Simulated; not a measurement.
# Electron bands of MoS₂

Three layers of MoS₂, a = 3.153 Å in the plane. These bands were calculated with the PBE functional and spin–orbit coupling (a plane-wave cutoff of 420 eV and 12 × 12 × 1 k-points). Zero is the top of the valence band.

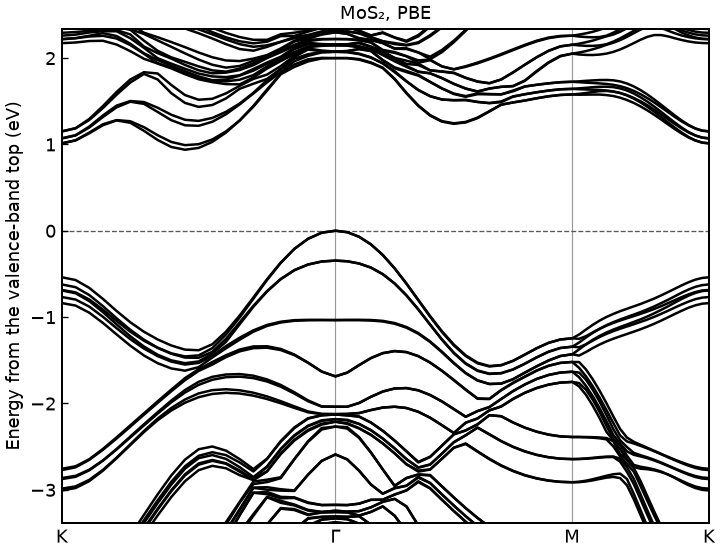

## Read from the plot

1. Where on the path does the valence band peak?
2. Where is the bottom of the conduction band?
3. Is the gap on this path direct, and how large is it?

## Answers

1. At Γ.
2. Between K and Γ (about 45 % of the way from K).
3. Indirect, 0.94 eV; the smallest vertical gap is 1.55 eV.

PBE as a rule gives too small a gap, so the measured one is probably larger.

Run time: 3.5 min on 4 threads of Arm Neoverse V2, shared host (SCF and bands, PBE, spin-orbit, MoS2, 9 atoms, k-mesh 12×12×1, cutoff 420 eV).
